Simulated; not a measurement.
# Neighbours in PdTe₂, shell by shell

Merenskyite (PdTe₂) (space group P3̄m1, No. 164); a = 3.992 Å and c = 4.944 Å. The picture shows the structure after relaxing cell and atoms with PBEsol with D3(BJ) dispersion.

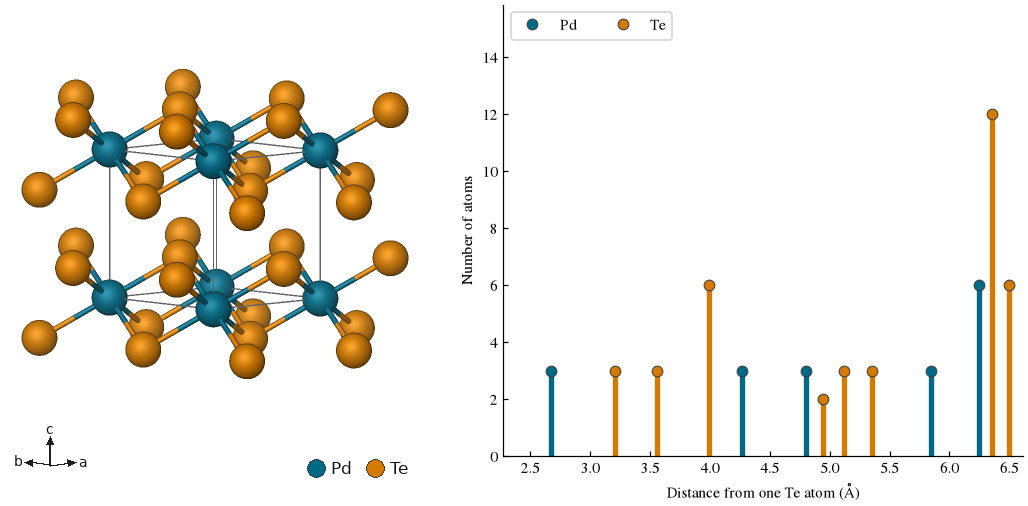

Counting outward from one Te, the atoms come in shells: 3 Pd at 2.67 Å, 3 Te at 3.21 Å, 3 Te at 3.56 Å and 6 Te at 3.99 Å. A pair distribution function has its peaks at these distances, each broadened by the atoms' motion. The nearest other Te atoms lie 3.21 Å away, 1.20 times as far as the first shell.

| distance (Å) | element | atoms |
| --- | --- | --- |
| 2.674 | Pd | 3 |
| 3.209 | Te | 3 |
| 3.559 | Te | 3 |
| 3.992 | Te | 6 |
| 4.265 | Pd | 3 |
| 4.805 | Pd | 3 |
| 4.944 | Te | 2 |
| 5.122 | Te | 3 |
| 5.349 | Te | 3 |
| 5.842 | Pd | 3 |
| 6.247 | Pd | 6 |
| 6.355 | Te | 12 |
| 6.494 | Te | 6 |

Cost of the run (cell relaxation, PBEsol+D3(BJ), Te2Pd, 3 atoms, k-mesh 15×15×10, cutoff 420 eV): 1.9 min of wall time on 4 threads of Intel Xeon at 2.50GHz (Skylake/Cascade Lake), shared host.
